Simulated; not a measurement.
# TaCuN₂: geometry relaxation (part 1 of 2)

System: TaCuN₂ (R-3m, 4 atoms in the cell).
Method: DFT PBE, scalar-relativistic, plane waves, PAW, spin-polarised.

The structure derives from an entry of the Crystallography Open Database.

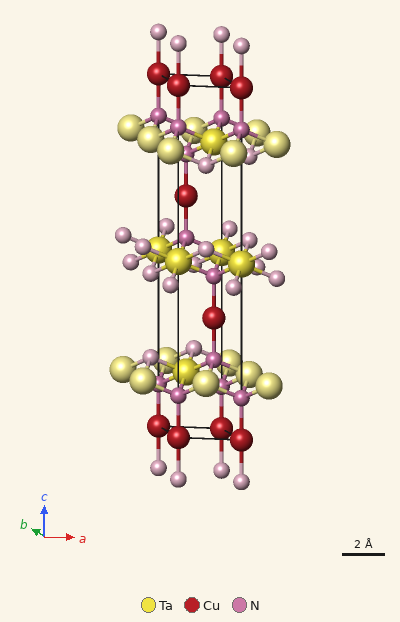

The input geometry (ball-and-stick view of the cell 3 times as large as that of the calculation, set on its symmetry axes, seen slightly off an axis; neighbours outside the cell are drawn fainter). An atom can appear more than once, as a periodic image. Near neighbours in the periodic cell (some may lie outside the picture): Ta has 6 N at 1.99 Å; Cu has 2 N at 2.08 Å; N has 1 Cu at 2.08 Å and 3 Ta at 1.99 Å.

**Summary**

```tsv
quantity	value
outcome	converged
space group (tolerance 0.01 Å)	R-3m (166)
electrons treated	42
free energy	−17327.5560 eV
Fermi energy	13.243 eV
gap on the k-point mesh	0.47 eV
net moment of the cell	0.00 μB
integrated absolute moment	0.00 μB
pressure	3.44 GPa
final volume	49.51 Å³
largest force (length of the vector) at the end	0.005 eV/Å
final cell	a = 6.095 Å, b = 6.095 Å, c = 6.095 Å, α = 29.79°, β = 29.79°, γ = 29.79°
hardware	4 threads of Arm Neoverse V2, 24 GiB of memory available, shared host
wall time	36 s (CPU time 2.3 min)
peak memory	0.67 GiB
```

**Notes**

The program warns: some starting moments were not kept. Spin–orbit coupling is left out, which matters for Ta.

**Input file**
```yaml
crystal:
  lattice:
    - [1.5680006827, 0.9052856162, 5.8126690525]
    - [-1.5680006827, 0.9052856162, 5.8126690525]
    - [0.0, -1.8105712325, 5.8126690525]
  atoms:
    - { symbol: Ta, position: [0.5, 0.5, 0.5], spin: 0.05 }
    - { symbol: Cu, position: [0.0, 0.0, 0.0], spin: 0.05 }
    - { symbol: "N", position: [0.119, 0.119, 0.119] }
    - { symbol: "N", position: [0.881, 0.881, 0.881] }
basis:
  ecutwfc: 420
  ecutrho_ratio: 4
kpoints:
  mp_grid: { grid: [12, 12, 12] }
hamiltonian:
  xc: pbe
scf:
  occupations: { method: gaussian, width: 0.05 }
  lower_state_search: "off"
output:
  forces: true
  stress: true
  eigenvalues: true
  populations: true
magnetization:
  spin_polarized: true
relax:
  f_tol: 0.02
  max_steps: 40
  cell: { stress_tol: 0.2, fix: [volume] }
checkpoint:
  read: start.run
  write: ck
  compress: false
  write_wavefunctions: false
  write_every: 100000
```

Command:
```bash
dft run input.yaml --threads 4 --pin off --max-ram 9216MiB --backend cpu --events-out ev --progress --plain --runs-dir out
```

**The program's output**
```
Warning: checkpoint.read: spin seed differs: saved fd2eb2c3a313…, current 0d2f6392dab1…; the loaded state replaces the seed-built initial guess (but the starting_ns of a DFT+U solve that opens without the state's occupation matrices), so the run may converge into the producing seed's basin, or, where the symmetry group that follows from this deck's starting moments and starting_ns does not hold the saved magnetisation, lose that magnetisation at its first build. Where atoms have moved since the state was saved, this difference can also decide whether moments are moved with them. A self-consistent run of this deck without the state starts from its starting moments and, under a DFT+U term, its starting_ns
basis.fft_grid_basis auto: the FFT boxes are laid along the combinations [[1, 0, -1], [0, 1, -1], [0, 0, 1]] of the cell's own vectors, 3.136, 3.136 and 6.088 Å long. The dense box has 24×24×45 points. Along the cell's own vectors, as sized, it would have 45×45×45, 3.52 times as many. Of the 12 symmetry operations that the crystal satisfies within crystal.symmetry.tolerance (time reversal apart; of a slab, those that keep its plane) the dense box along the cell's own vectors carries 12, and the one as laid loses 8 of those. basis.fft_grid_basis: typed keeps the cell's own vectors: state it where this run's energies or levels are differenced outside the engine with another run's, or held beside a run that keeps those vectors.
Engine: dft, aarch64-unknown-linux-gnu
Pseudopotentials: kind: paw
Pseudopotential: Ta, paw, valence charge 13, recommended cutoff 420 eV (normal), Ta.paw
Pseudopotential: Cu, paw, valence charge 19, recommended cutoff 420 eV (normal), Cu.paw
Pseudopotential: N, paw, valence charge 5, recommended cutoff 420 eV (normal), N.paw
Functional definition: PBE
  parameter kappa = 0.804
  parameter beta = 0.06672455060314922
  exchange = pbe_x(kappa = kappa, mu = beta*pi^2/3)
  correlation = pbe_c(beta = beta)
Crystal: 4 atoms, lattice volume = 49.506 Å³
Basis set: ecut = 420 eV, 973 PW (Γ), FFT grids on a1−a3, a2−a3, a3, exchange–correlation on 48×48×90 points (8 copies of the dense FFT grid, shifted against one another)
Bands: 26, of which v1, the nominal top of the filled ones, is band 21 counted from 1 (20 counted from 0)
Symmetry: 12 space group operations
Space group: R-3m (ITA 166), of the structure as read, at distance tolerance 3.7e-5 Å
Magnetic group: BNS 166.97 (UNI 1327), of the structure as read, at distance tolerance 3.7e-5 Å
k-points: 189 of 1728
Non-local potential: Ta, projectors of the file, l = 0: 3, l = 1: 2, l = 2: 2, l = 3: 1
Non-local potential: Cu, projectors of the file, l = 0: 3, l = 1: 2, l = 2: 3, l = 3: 1
Non-local potential: N, projectors of the file, l = 0: 2, l = 1: 2, l = 2: 1
PAW form: soft (Blöchl's): semilocal exchange-correlation on the pseudo side does not see the compensation charge
PAW one-centre angular grid: Ta, 590 points (default); XC on 64 Gauss nodes
PAW one-centre angular grid: Cu, 590 points (default); XC on 64 Gauss nodes
PAW one-centre angular grid: N, 110 points (default); XC on 64 Gauss nodes
Initial density: read from a saved state, or passed on in memory by an earlier SCF of this step, an earlier step, the calling program or the single point that the run made first
Stability of the state it starts from, as read at its close in the collinear treatment: not read negative (Ritz values of 1 − χ₀K, real part plus size of imaginary part, from 0.62 to 0.63, by its mixing steps under the symmetry group of the SCF that read it); its run was given moments
Starting moments: Σ|m| = 0.1 μB on 2 of 4 sites; this step starts from the density that it was given
Initial wavefunctions: pseudopotential atomic-orbital guess
Functional: x = pbe(κ = 0.804, μ = 0.2195149727645171), c = pbe(β = 0.06672455060314922)
iter 1 solved again at ethr=1.63e-7 eV; its pass at ethr=3.10e-3 eV (dr2=6.84e-5 eV) is discarded
SCF iter   1: F=—  HF=-17326.000720 eV  |F-HF|=—  |Δ(HF+E_count)|=         —  Δρ=1.14e-6 (↑1.14e-6 ↓8.63e-7)  dr2=1.43e-9  dr2_m=3.91e-11  M=0.000 μB ∫|m|=0.000 μB  β_m=0.30  ethr=1.63e-7  ⟨swp⟩=3.1  Hψ=66146  notcnv=0
eigensolver tolerance schedule: the retry pair's looser diagonalisation over-reported the residual by 47955.78 of it (diagonalisation noise at an unbounded share of the residual, at the tolerance the schedule requests for it); recorded, not acted on — ethr = c·dr2/N_el stays at c = 1.0e-1
preconditioner: auto → none  [insulator: Δε(μ)=0.930 eV  Ē_g=8.562 eV  σ=0.050 eV  W_gap=1.00  n_scr=16 (ndim 8)  ℏωp=26.9 eV  f_vac=0.002  D(μ)=0.00/eV (n_scr^D=0)  ε∞_Penn≈10.9]
SCF iter   2: F=-17326.000720 eV  HF=-17326.000720 eV  |F-HF|=1.71e-9  |Δ(HF+E_count)|=   4.59e-8  Δρ=1.16e-6 (↑8.75e-7 ↓1.16e-6)  dr2=2.05e-9  dr2_m=2.41e-11  M=0.000 μB ∫|m|=0.000 μB  ethr=3.40e-12  ⟨swp⟩=6.6  Hψ=38076  notcnv=0
WARN: the starting moments were not kept: the SCF closed with an absolute magnetisation of 6.9e-6 μB, where they sum to 0.1 μB in size (2 sites). That is at most 0.1 of that sum. Measured as dr2_m measures the in/out step, that magnetisation stands 6.8e-12 eV from none, at or under the dr2_threshold of 1.0e-7 eV: it is no larger than a step whose dr2_m would equal this threshold. The system may hold no moment; this SCF shows only that its start led to no more than that. This SCF took its magnetisation from a saved state (the deck's checkpoint.read, a session's seed or a resume), or from the single point or search that the run made first, and not from the starting moments. Where the run's atoms have moved since that state, how it is taken is a key of its own (checkpoint.density_extrapolation: follow_atoms, where typed, takes the whole of its magnetisation to them with its atoms, but for some exceptions; the density_extrapolation keyword of a session's seed is the same key). To be rid of a resumed run's state, run its deck in a fresh run directory. To be rid of the state of a single point that the run made first, give starting moments in the input or, where a deck that gives them still makes one, type scf.lower_state_search: off. To try another start, run it without that state.
SCF 1 converged in 2 iterations: F = -17326.000720 eV  dr2 = 2.05e-9
  greatest PAW one-centre occupation: 1.000 electrons in one spin orbital (limit 2), on the Cu atom at site 1 (counted from 0), in its partial waves of l = 0
relax step   1: F+E_penalty+E_count = -17326.00071967 eV  Δ(F+E_penalty+E_count) = +0.000e0 eV  max|allowed force component| = 6.569e0 eV/Å  Δτ_max = 0.0000 Å  P = +24.317 GPa  Ω = 49.506 Å³  fix = [volume]  reactions: volume +24.317 GPa  (2 SCF iters, dr2 threshold 1.00e-7 eV, accepted)
Basis set: ecut = 420 eV, 967 PW (Γ), FFT grids on a1−a3, a2−a3, a3, exchange–correlation on 48×48×90 points (8 copies of the dense FFT grid, shifted against one another)
Initial density: handed on by an earlier stage of this run
Initial wavefunctions: those handed on with the density
iter 1 solved again at ethr=5.10e-4 eV; its pass at ethr=3.10e-3 eV (dr2=2.14e-1 eV) is discarded
SCF iter   1: F=—  HF=-17327.498226 eV  |F-HF|=—  |Δ(HF+E_count)|=         —  Δρ=1.23e-2 (↑1.23e-2 ↓1.23e-2)  dr2=2.15e-1  dr2_m=3.09e-6  M=0.000 μB ∫|m|=0.000 μB  β_m=0.30  ethr=5.10e-4  ⟨swp⟩=1.0  Hψ=59722  notcnv=0
preconditioner: auto → none  [insulator: Δε(μ)=0.609 eV  Ē_g=8.499 eV  σ=0.050 eV  W_gap=1.00  n_scr=16 (ndim 8)  ℏωp=26.9 eV  f_vac=0.000  D(μ)=0.00/eV (n_scr^D=0)  ε∞_Penn≈11.0]
SCF iter   2: F=—  HF=-17327.455496 eV  |F-HF|=—  |Δ(HF+E_count)|=   4.27e-2  Δρ=6.52e-3 (↑6.52e-3 ↓6.52e-3)  dr2=4.75e-2  dr2_m=1.57e-6  M=0.000 μB ∫|m|=0.000 μB  β_m=0.34  ethr=5.10e-4  ⟨swp⟩=2.0  Hψ=15453  notcnv=0  defer=2
SCF iter   3: F=—  HF=-17327.451816 eV  |F-HF|=—  |Δ(HF+E_count)|=   3.68e-3  Δρ=5.41e-3 (↑5.40e-3 ↓5.41e-3)  dr2=3.73e-2  dr2_m=7.15e-7  M=0.000 μB ∫|m|=0.000 μB  β_m=0.36  ethr=1.13e-4  ⟨swp⟩=2.0  Hψ=15384  notcnv=0  defer=34
SCF iter   4: F=—  HF=-17327.449964 eV  |F-HF|=—  |Δ(HF+E_count)|=   1.85e-3  Δρ=2.62e-3 (↑2.62e-3 ↓2.62e-3)  dr2=1.20e-2  dr2_m=2.15e-7  M=0.000 μB ∫|m|=0.000 μB  β_m=0.31  ethr=8.89e-5  ⟨swp⟩=2.0  Hψ=15632  notcnv=0  defer=370
SCF iter   5: F=—  HF=-17327.448885 eV  |F-HF|=—  |Δ(HF+E_count)|=   1.08e-3  Δρ=9.47e-4 (↑9.42e-4 ↓9.47e-4)  dr2=6.37e-4  dr2_m=6.56e-8  M=0.000 μB ∫|m|=0.000 μB  β_m=0.41  ethr=2.85e-5  ⟨swp⟩=2.0  Hψ=12908  notcnv=0  defer=370
SCF iter   6: F=—  HF=-17327.449132 eV  |F-HF|=—  |Δ(HF+E_count)|=   2.47e-4  Δρ=3.61e-4 (↑3.59e-4 ↓3.61e-4)  dr2=9.92e-5  dr2_m=1.08e-8  M=0.000 μB ∫|m|=0.000 μB  β_m=0.44  ethr=1.52e-6  ⟨swp⟩=2.3  Hψ=12002  notcnv=0  defer=370
SCF iter   7: F=—  HF=-17327.449154 eV  |F-HF|=—  |Δ(HF+E_count)|=   2.23e-5  Δρ=4.76e-5 (↑4.75e-5 ↓4.76e-5)  dr2=1.81e-6  dr2_m=6.21e-10  M=0.000 μB ∫|m|=0.000 μB  β_m=0.60  ethr=2.36e-7  ⟨swp⟩=2.0  Hψ=13667  notcnv=0  defer=370
iter 8 did not close the SCF: its close was put off until two iterations running show no level that it waits for move by more than its bar (scf_convergence_deferred on its scf_iter line)
SCF iter   8: F=-17327.449155 eV  HF=-17327.449155 eV  |F-HF|=1.38e-7  |Δ(HF+E_count)|=   6.97e-7  Δρ=1.03e-5 (↑1.03e-5 ↓1.00e-5)  dr2=1.89e-7  dr2_m=6.93e-11  M=0.000 μB ∫|m|=0.000 μB  β_m=0.72  ethr=9.52e-10  ⟨swp⟩=7.9  Hψ=41786  notcnv=0
iter 9 did not close the SCF: its close was put off until two iterations running show no level that it waits for move by more than its bar (scf_convergence_deferred on its scf_iter line)
SCF iter   9: F=-17327.449155 eV  HF=-17327.449155 eV  |F-HF|=5.09e-10  |Δ(HF+E_count)|=   1.76e-8  Δρ=1.11e-6 (↑1.02e-6 ↓1.11e-6)  dr2=7.12e-10  dr2_m=1.10e-11  M=0.000 μB ∫|m|=0.000 μB  β_m=0.79  ethr=4.49e-10  ⟨swp⟩=2.0  Hψ=29895  notcnv=0
SCF iter  10: F=-17327.449155 eV  HF=-17327.449155 eV  |F-HF|=7.28e-12  |Δ(HF+E_count)|=  6.98e-10  Δρ=1.33e-7 (↑9.78e-8 ↓1.33e-7)  dr2=1.06e-11  dr2_m=1.52e-12  M=0.000 μB ∫|m|=0.000 μB  ethr=1.70e-12  ⟨swp⟩=1.0  Hψ=25129  notcnv=0
the starting moments were not kept: the SCF closed with an absolute magnetisation of 1.2e-6 μB, where they sum to 0.1 μB in size (2 sites). That is at most 0.1 of that sum. Measured as dr2_m measures the in/out step, that magnetisation stands 4.3e-13 eV from none, at or under the dr2_threshold of 4.0e-7 eV: it is no larger than a step whose dr2_m would equal this threshold.
SCF 2 converged in 10 iterations: F = -17327.449155 eV  dr2 = 1.06e-11
relax step   2: F+E_penalty+E_count = -17327.44915492 eV  Δ(F+E_penalty+E_count) = -1.448e0 eV  max|allowed force component| = 1.285e0 eV/Å  Δτ_max = 0.1983 Å  P = +5.260 GPa  Ω = 49.506 Å³  energy of the carried Pulay correction = +8.792e-17 eV  fix = [volume]  reactions: volume +5.260 GPa  (10 SCF iters, dr2 threshold 4.00e-7 eV, accepted)
iter 1 solved again at ethr=9.81e-5 eV; its pass at ethr=3.10e-3 eV (dr2=4.12e-2 eV) is discarded
SCF iter   1: F=—  HF=-17327.562214 eV  |F-HF|=—  |Δ(HF+E_count)|=         —  Δρ=5.69e-3 (↑5.69e-3 ↓5.66e-3)  dr2=4.19e-2  dr2_m=4.26e-6  M=0.000 μB ∫|m|=0.000 μB  β_m=0.30  ethr=9.81e-5  ⟨swp⟩=1.1  Hψ=55737  notcnv=0
preconditioner: auto → none  [insulator: Δε(μ)=0.446 eV  Ē_g=8.531 eV  σ=0.050 eV  W_gap=1.00  n_scr=16 (ndim 8)  ℏωp=26.9 eV  f_vac=0.001  D(μ)=0.00/eV (n_scr^D=0)  ε∞_Penn≈10.9]
SCF iter   2: F=—  HF=-17327.555698 eV  |F-HF|=—  |Δ(HF+E_count)|=   6.52e-3  Δρ=2.67e-3 (↑2.67e-3 ↓2.66e-3)  dr2=1.06e-2  dr2_m=2.16e-6  M=0.000 μB ∫|m|=0.000 μB  β_m=0.28  ethr=9.81e-5  ⟨swp⟩=2.0  Hψ=15816  notcnv=0
SCF iter   3: F=—  HF=-17327.554046 eV  |F-HF|=—  |Δ(HF+E_count)|=   1.65e-3  Δρ=2.27e-3 (↑2.27e-3 ↓2.25e-3)  dr2=6.30e-3  dr2_m=1.35e-6  M=0.000 μB ∫|m|=0.000 μB  β_m=0.28  ethr=2.52e-5  ⟨swp⟩=2.0  Hψ=15723  notcnv=0  defer=89
SCF iter   4: F=—  HF=-17327.553402 eV  |F-HF|=—  |Δ(HF+E_count)|=   6.44e-4  Δρ=1.05e-3 (↑1.05e-3 ↓1.04e-3)  dr2=1.29e-3  dr2_m=6.39e-7  M=0.000 μB ∫|m|=0.000 μB  β_m=0.30  ethr=1.50e-5  ⟨swp⟩=1.4  Hψ=12366  notcnv=0  defer=89
SCF iter   5: F=—  HF=-17327.553249 eV  |F-HF|=—  |Δ(HF+E_count)|=   1.53e-4  Δρ=3.48e-4 (↑3.48e-4 ↓3.40e-4)  dr2=9.64e-5  dr2_m=1.28e-7  M=0.000 μB ∫|m|=0.000 μB  β_m=0.45  ethr=3.06e-6  ⟨swp⟩=2.0  Hψ=11476  notcnv=0  defer=89
SCF iter   6: F=—  HF=-17327.553280 eV  |F-HF|=—  |Δ(HF+E_count)|=   3.14e-5  Δρ=6.98e-5 (↑6.98e-5 ↓6.82e-5)  dr2=5.42e-6  dr2_m=9.43e-9  M=0.000 μB ∫|m|=0.000 μB  β_m=0.42  ethr=2.29e-7  ⟨swp⟩=2.7  Hψ=16266  notcnv=0  defer=89
iter 7 did not close the SCF: its close was put off for a magnetic moment that had not settled (scf_convergence_deferred on its scf_iter line)
SCF iter   7: F=-17327.553282 eV  HF=-17327.553282 eV  |F-HF|=1.07e-7  |Δ(HF+E_count)|=   1.80e-6  Δρ=1.89e-5 (↑1.84e-5 ↓1.89e-5)  dr2=3.39e-7  dr2_m=1.16e-9  M=0.000 μB ∫|m|=0.000 μB  β_m=0.61  ethr=9.52e-10  ⟨swp⟩=6.1  Hψ=43176  notcnv=0
iter 8 did not close the SCF: its close was put off until two iterations running show no level that it waits for move by more than its bar (scf_convergence_deferred on its scf_iter line)
SCF iter   8: F=-17327.553282 eV  HF=-17327.553282 eV  |F-HF|=2.42e-8  |Δ(HF+E_count)|=   2.06e-7  Δρ=7.16e-6 (↑6.82e-6 ↓7.16e-6)  dr2=5.69e-8  dr2_m=1.54e-10  M=0.000 μB ∫|m|=0.000 μB  β_m=0.69  ethr=8.08e-10  ⟨swp⟩=2.0  Hψ=30457  notcnv=0
SCF iter   9: F=-17327.553282 eV  HF=-17327.553282 eV  |F-HF|=7.28e-11  |Δ(HF+E_count)|=   9.44e-9  Δρ=6.53e-7 (↑5.37e-7 ↓6.53e-7)  dr2=2.74e-10  dr2_m=1.43e-11  M=0.000 μB ∫|m|=0.000 μB  ethr=1.35e-10  ⟨swp⟩=2.0  Hψ=26508  notcnv=0
the starting moments were not kept: the SCF closed with an absolute magnetisation of 4.1e-6 μB, where they sum to 0.1 μB in size (2 sites). That is at most 0.1 of that sum. Measured as dr2_m measures the in/out step, that magnetisation stands 3.0e-12 eV from none, at or under the dr2_threshold of 4.0e-7 eV: it is no larger than a step whose dr2_m would equal this threshold.
SCF 3 converged in 9 iterations: F = -17327.553282 eV  dr2 = 2.74e-10
relax step   3: F+E_penalty+E_count = -17327.55328236 eV  Δ(F+E_penalty+E_count) = -1.041e-1 eV  max|allowed force component| = 4.602e-2 eV/Å  Δτ_max = 0.0310 Å  P = +3.717 GPa  Ω = 49.506 Å³  energy of the carried Pulay correction = -2.198e-17 eV  fix = [volume]  reactions: volume +3.717 GPa  (9 SCF iters, dr2 threshold 4.00e-7 eV, accepted)
iter 1 solved again at ethr=2.41e-6 eV; its pass at ethr=3.10e-3 eV (dr2=1.01e-3 eV) is discarded
```
